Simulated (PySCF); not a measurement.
# CH3N (methanimine): PBE/cc-pVTZ

What is the vertical ionisation energy of CH3N (methanimine) at PBE/cc-pVTZ? Input form: a Python script.

Program for the calculation: PySCF 2.14.0.

2 further runs of the same task are left out: 2 set aside as unsound or not needed.

**Experimental background.**

NIST CCCBDB quotes, for the gas: dipole moment 2 D.

How close the calculation comes is told below.

**1. Starting point**

The species is CH3N (5 atoms), meant as a singlet with charge 0. SMILES: `C=N`. The coordinates come from a PBE0-D4/def2-TZVP relaxation.

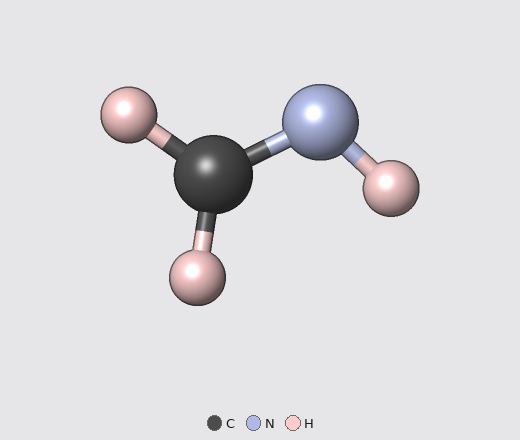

The structure, seen from a chosen angle (carbon dark grey, nitrogen light blue, hydrogen pink).

**2. The energy at PBE/cc-pVTZ**

start.xyz reads:

```xyz
5

C     -0.037200    -0.386500     0.038000
N      0.623200     0.654300    -0.225900
H     -1.090200    -0.400600     0.342700
H      0.457500    -1.356900    -0.036200
H      0.046700     1.489800    -0.118600
```

job.py reads:

```python
# C=N
from pyscf import gto, dft

mol = gto.Mole()
mol.atom = 'start.xyz'
mol.verbose = 4
mol.basis = 'cc-pvtz'
mol.max_memory = 1860
mol.build()

mf = dft.RKS(mol, xc='pbe')
mf.conv_tol = 1e-10
mf.grids.level = 5
mf.kernel()
if not mf.converged:
    mf = mf.newton().run(mf.mo_coeff, mf.mo_occ)

etot = mf.e_tot
print('E = %.10f Eh' % etot)
```

Launch:

```sh
$ OMP_NUM_THREADS=1 python job.py
```

Log:

```text
PySCF version 2.14.0

[INPUT] num. atoms = 5
[INPUT] num. electrons = 16
[INPUT] charge = 0
[INPUT] spin (= nelec alpha-beta = 2S) = 0
[INPUT] symmetry False subgroup None
[INPUT] Mole.unit = angstrom
[INPUT] Symbol           X                Y                Z      unit          X                Y                Z       unit  Magmom
[INPUT]  1 C     -0.037200000000  -0.386500000000   0.038000000000 AA   -0.070297811834  -0.730379147144   0.071809592733 Bohr   0.0
[INPUT]  2 N      0.623200000000   0.654300000000  -0.225900000000 AA    1.177677320829   1.236447803303  -0.426889131539 Bohr   0.0
[INPUT]  3 H     -1.090200000000  -0.400600000000   0.342700000000 AA   -2.060179421001  -0.757024285501   0.647609142888 Bohr   0.0
[INPUT]  4 H      0.457500000000  -1.356900000000  -0.036200000000 AA    0.864549701989  -2.564169378422  -0.068408085709 Bohr   0.0
[INPUT]  5 H      0.046700000000   1.489800000000  -0.118600000000 AA    0.088250210017   2.815313980377  -0.224121518373 Bohr   0.0

nuclear repulsion = 33.0519172009663
number of shells = 36
number of NR pGTOs = 132
number of NR cGTOs = 102
basis = cc-pvtz
ecp = {}

******** <class 'pyscf.dft.rks.RKS'> ********
method = RKS
initial guess = minao
damping factor = 0
level_shift factor = 0
DIIS = <class 'pyscf.scf.diis.CDIIS'>
diis_start_cycle = 1
diis_space = 8
diis_damp = 0
SCF conv_tol = 1e-10
SCF conv_tol_grad = None
SCF max_cycles = 50
direct_scf = True
direct_scf_tol = 1e-13
XC library pyscf.dft.libxc version 7.0.0
    S. Lehtola, C. Steigemann, M. J.T. Oliveira, and M. A.L. Marques.,  SoftwareX 7, 1–5 (2018)
XC functionals = pbe
    J. P. Perdew, K. Burke, and M. Ernzerhof.,  Phys. Rev. Lett. 77, 3865 (1996)
    J. P. Perdew, K. Burke, and M. Ernzerhof.,  Phys. Rev. Lett. 78, 1396 (1997)
    J. P. Perdew, K. Burke, and M. Ernzerhof.,  Phys. Rev. Lett. 77, 3865 (1996)
    J. P. Perdew, K. Burke, and M. Ernzerhof.,  Phys. Rev. Lett. 78, 1396 (1997)
radial grids:
    Treutler-Ahlrichs [JCP 102, 346 (1995); DOI:10.1063/1.469408] (M4) radial grids

becke partition: Becke, JCP 88, 2547 (1988); DOI:10.1063/1.454033
pruning grids: <function nwchem_prune>
grids dens level: 5
symmetrized grids: False
atomic radii adjust function: <function treutler_atomic_radii_adjust>
small_rho_cutoff = 0
Set gradient conv threshold to 1e-05
Initial guess from minao.
tot grids = 155712
init E= -94.5897233415035
  HOMO = -0.303948888066975  LUMO = -0.106995918421447  gap/eV = 5.35936
cycle= 1 E= -94.5085650197255  delta_E= 0.0812  |g|= 0.369  |ddm|= 1.41
  HOMO = -0.130248141677651  LUMO = 0.0103346310106449  gap/eV = 3.82545
cycle= 2 E= -94.4008915537739  delta_E= 0.108  |g|= 0.769  |ddm|= 1.06
  HOMO = -0.221408493197206  LUMO = -0.0452370022216417  gap/eV = 4.79387
cycle= 3 E= -94.5356127835643  delta_E= -0.135  |g|= 0.167  |ddm|= 0.733
  HOMO = -0.225528664723612  LUMO = -0.0578997359894569  gap/eV = 4.56142
cycle= 4 E= -94.5424339766424  delta_E= -0.00682  |g|= 0.0273  |ddm|= 0.0973
  HOMO = -0.226129117584733  LUMO = -0.0562655274968549  gap/eV = 4.62222
cycle= 5 E= -94.5426061676804  delta_E= -0.000172  |g|= 0.00312  |ddm|= 0.0142
  HOMO = -0.2260203062662  LUMO = -0.0563029082049233  gap/eV = 4.61825
cycle= 6 E= -94.542608226823  delta_E= -2.06e-06  |g|= 0.000457  |ddm|= 0.00209
  HOMO = -0.22594850690249  LUMO = -0.0562542771134265  gap/eV = 4.61762
cycle= 7 E= -94.5426082837117  delta_E= -5.69e-08  |g|= 0.00012  |ddm|= 0.000495
  HOMO = -0.225951988004269  LUMO = -0.0562611974314269  gap/eV = 4.61752
cycle= 8 E= -94.5426082877068  delta_E= -4e-09  |g|= 1.09e-05  |ddm|= 0.000116
  HOMO = -0.225952526434018  LUMO = -0.0562607071040429  gap/eV = 4.61755
cycle= 9 E= -94.5426082877356  delta_E= -2.89e-11  |g|= 9.19e-07  |ddm|= 7.88e-06
  HOMO = -0.225952439142572  LUMO = -0.0562607458999196  gap/eV = 4.61755
Extra cycle  E= -94.5426082877351  delta_E= 4.69e-13  |g|= 1.07e-06  |ddm|= 1.49e-06
converged SCF energy = -94.5426082877351
E = -94.5426082877 Eh
```

Wall time 7.5 s (1 thread of Intel Xeon Platinum 8488C (Sapphire Rapids), shared host); peak memory 0.49 GiB.

**3. The doublet cation, same level**

job.py reads:

```python
from pyscf import gto, dft

mol = gto.Mole()
mol.atom = '''
C     -0.037200    -0.386500     0.038000
N      0.623200     0.654300    -0.225900
H     -1.090200    -0.400600     0.342700
H      0.457500    -1.356900    -0.036200
H      0.046700     1.489800    -0.118600
'''
mol.charge = 1
mol.verbose = 4
mol.spin = 1
mol.basis = 'cc-pvtz'
mol.max_memory = 1860
mol.build()

ks = dft.UKS(mol)
ks.xc = 'pbe'
ks.conv_tol = 1e-10
ks.grids.level = 5
ks.kernel()
if not ks.converged:
    ks = ks.newton().run(ks.mo_coeff, ks.mo_occ)

e_tot = ks.e_tot
print('E(%s) = %.9f' % ('PBE', e_tot))
```

Launch:

```sh
$ OMP_NUM_THREADS=1 python job.py
```

Log:

```text
PySCF version 2.14.0

[INPUT] num. atoms = 5
[INPUT] num. electrons = 15
[INPUT] charge = 1
[INPUT] spin (= nelec alpha-beta = 2S) = 1
[INPUT] symmetry False subgroup None
[INPUT] Mole.unit = angstrom
[INPUT] Symbol           X                Y                Z      unit          X                Y                Z       unit  Magmom
[INPUT]  1 C     -0.037200000000  -0.386500000000   0.038000000000 AA   -0.070297811834  -0.730379147144   0.071809592733 Bohr   0.0
[INPUT]  2 N      0.623200000000   0.654300000000  -0.225900000000 AA    1.177677320829   1.236447803303  -0.426889131539 Bohr   0.0
[INPUT]  3 H     -1.090200000000  -0.400600000000   0.342700000000 AA   -2.060179421001  -0.757024285501   0.647609142888 Bohr   0.0
[INPUT]  4 H      0.457500000000  -1.356900000000  -0.036200000000 AA    0.864549701989  -2.564169378422  -0.068408085709 Bohr   0.0
[INPUT]  5 H      0.046700000000   1.489800000000  -0.118600000000 AA    0.088250210017   2.815313980377  -0.224121518373 Bohr   0.0

nuclear repulsion = 33.0519172009663
number of shells = 36
number of NR pGTOs = 132
number of NR cGTOs = 102
basis = cc-pvtz
ecp = {}

******** <class 'pyscf.dft.uks.UKS'> ********
method = UKS
initial guess = minao
damping factor = 0
level_shift factor = 0
DIIS = <class 'pyscf.scf.diis.CDIIS'>
diis_start_cycle = 1
diis_space = 8
diis_damp = 0
SCF conv_tol = 1e-10
SCF conv_tol_grad = None
SCF max_cycles = 50
direct_scf = True
direct_scf_tol = 1e-13
number electrons alpha = 8  beta = 7
XC library pyscf.dft.libxc version 7.0.0
    S. Lehtola, C. Steigemann, M. J.T. Oliveira, and M. A.L. Marques.,  SoftwareX 7, 1–5 (2018)
XC functionals = pbe
    J. P. Perdew, K. Burke, and M. Ernzerhof.,  Phys. Rev. Lett. 77, 3865 (1996)
    J. P. Perdew, K. Burke, and M. Ernzerhof.,  Phys. Rev. Lett. 78, 1396 (1997)
    J. P. Perdew, K. Burke, and M. Ernzerhof.,  Phys. Rev. Lett. 77, 3865 (1996)
    J. P. Perdew, K. Burke, and M. Ernzerhof.,  Phys. Rev. Lett. 78, 1396 (1997)
radial grids:
    Treutler-Ahlrichs [JCP 102, 346 (1995); DOI:10.1063/1.469408] (M4) radial grids

becke partition: Becke, JCP 88, 2547 (1988); DOI:10.1063/1.454033
pruning grids: <function nwchem_prune>
grids dens level: 5
symmetrized grids: False
atomic radii adjust function: <function treutler_atomic_radii_adjust>
small_rho_cutoff = 0
Set gradient conv threshold to 1e-05
tot grids = 155712
init E= -94.5897233415035
[... the frontier-level lines of each cycle are left out ...]

cycle= 1 E= -94.149419075654  delta_E= 0.44  |g|= 0.125  |ddm|= 0.997
cycle= 2 E= -94.1431613745878  delta_E= 0.00626  |g|= 0.189  |ddm|= 0.208
cycle= 3 E= -94.1521211773064  delta_E= -0.00896  |g|= 0.123  |ddm|= 0.127
cycle= 4 E= -94.1592252262517  delta_E= -0.0071  |g|= 0.0167  |ddm|= 0.0582
cycle= 5 E= -94.1593772569527  delta_E= -0.000152  |g|= 0.00531  |ddm|= 0.0119
cycle= 6 E= -94.1593979577568  delta_E= -2.07e-05  |g|= 0.00232  |ddm|= 0.00501
cycle= 7 E= -94.1594024656342  delta_E= -4.51e-06  |g|= 0.000745  |ddm|= 0.00207
cycle= 8 E= -94.1594033883937  delta_E= -9.23e-07  |g|= 0.000339  |ddm|= 0.00138
cycle= 9 E= -94.1594034941639  delta_E= -1.06e-07  |g|= 4.99e-05  |ddm|= 0.000408
cycle= 10 E= -94.1594034960637  delta_E= -1.9e-09  |g|= 1.18e-05  |ddm|= 5.49e-05
cycle= 11 E= -94.1594034961631  delta_E= -9.94e-11  |g|= 3.02e-06  |ddm|= 1.06e-05
Extra cycle  E= -94.159403496167  delta_E= -3.88e-12  |g|= 1.8e-06  |ddm|= 3.22e-06
converged SCF energy = -94.159403496167  <S^2> = 0.75662234  2S+1 = 2.0066114
E(PBE) = -94.159403496
```

Run time: 14 s. Hardware: 1 thread of Intel Xeon Platinum 8488C (Sapphire Rapids), shared host; peak memory 0.51 GiB.

**4. What came out**

Level: PBE/cc-pVTZ.

```
                                          quantity         value
                        singlet CH3N: total energy  -94.54261 Eh
                       singlet CH3N: dipole moment        1.83 D
                         singlet CH3N: HOMO energy      -6.15 eV
                         singlet CH3N: LUMO energy      -1.53 eV
                       singlet CH3N: HOMO–LUMO gap       4.62 eV
                      doublet cation: total energy  -94.15940 Eh
doublet cation: HOMO energy (highest over α and β)     -16.74 eV
 doublet cation: LUMO energy (lowest over α and β)     -14.62 eV
                              doublet cation: ⟨S²⟩         0.757
vertical ionisation energy (to the doublet cation)     10.428 eV
```

In words: The vertical ionisation energy comes to 10.43 eV (1006 kJ/mol). −ε(HOMO) before ionisation, 6.15 eV, is 4.28 eV below this ionisation energy. At PBE/cc-pVTZ: Experiment gives 2.00 D for the dipole moment (NIST CCCBDB), so the computed value is 0.17 D (8 %) too low. Mulliken charges (doublet cation) run from +0.09 on C1 to +0.26 on H5; they depend strongly on the basis.
